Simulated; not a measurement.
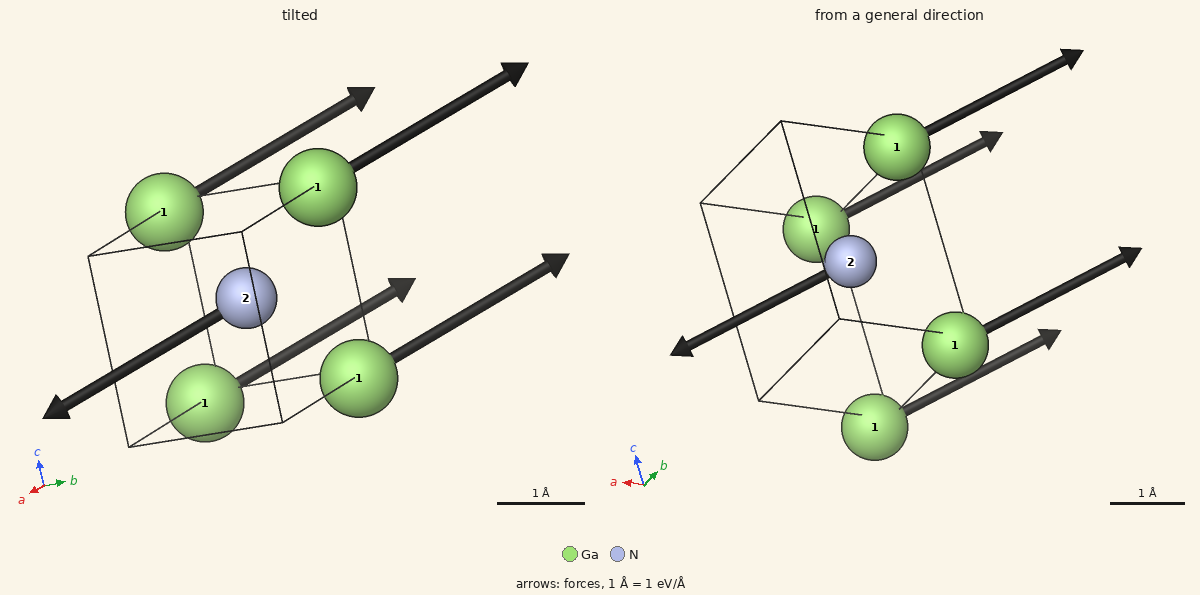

Spheres-only drawing of the structure, looking slightly off an axis and from a general direction. Atoms at the boundary of the cell (the run's own, in a reduced setting) (the box) are drawn once for each face, edge or corner they touch. The arrows are the computed forces on the atoms.

System: GaN. The calculation used DFT PBEsol, scalar-relativistic, plane waves, PAW, with plane waves up to 420 eV, k-points about 0.20 Å⁻¹ apart, Gaussian smearing of 0.05 eV, no spin polarisation.

Are the atoms in equilibrium?

No. The atoms still feel forces of up to about 2.4 eV/Å, far above a usual threshold of 0.01 to 0.03 eV/Å.

Which atom is pushed hardest?

Ga1 and N2, about 2.4 eV/Å.

Source of the structure: a structure listed in the Materials Project. The cell was then strained or its atoms displaced on purpose. It went into a calculation with the program.

Timing: the PBEsol single point behind this (2 atoms in its input) needed 15 s on one thread (processor not recorded). Launch command: `dft run input.yaml --threads 1 --pin off --max-ram 1331MiB --backend cpu --events-out ev --progress --plain --runs-dir out`. The program was a development build.
